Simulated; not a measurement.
# Relaxation around a Cl vacancy in AlClO

A Cl vacancy in AlClO, a crystal with space group Pmmn: charge state +1, in a supercell of 95 atoms. The atoms were relaxed with PBEsol.

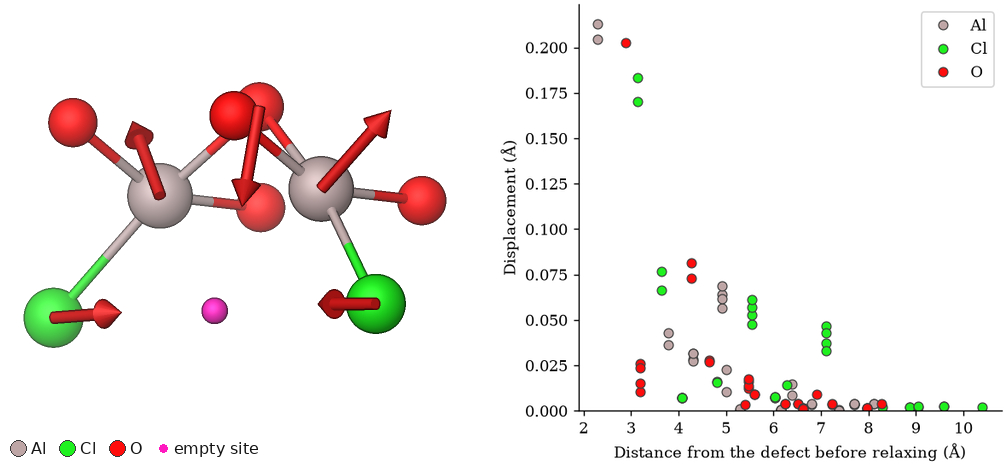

Left: the surroundings of the defect before relaxing, with arrows 7 times as long as the displacements. Right: how far each atom moves.

The nearest neighbours of the empty site are two Al. Their distance from it grows from 2.30 to 2.51 Å on average. The largest displacement is 0.21 Å; beyond 4.8 Å, half the shortest distance between a defect and its periodic image, no atom moves by more than 0.07 Å.

Cost of the run (relaxation of atoms, PBEsol, Al32Cl31O32, 95 atoms, charge +1, k-mesh 1×1×1, cutoff 420 eV): 2.5 min of wall time on 4 threads of Arm Neoverse V1, shared host.
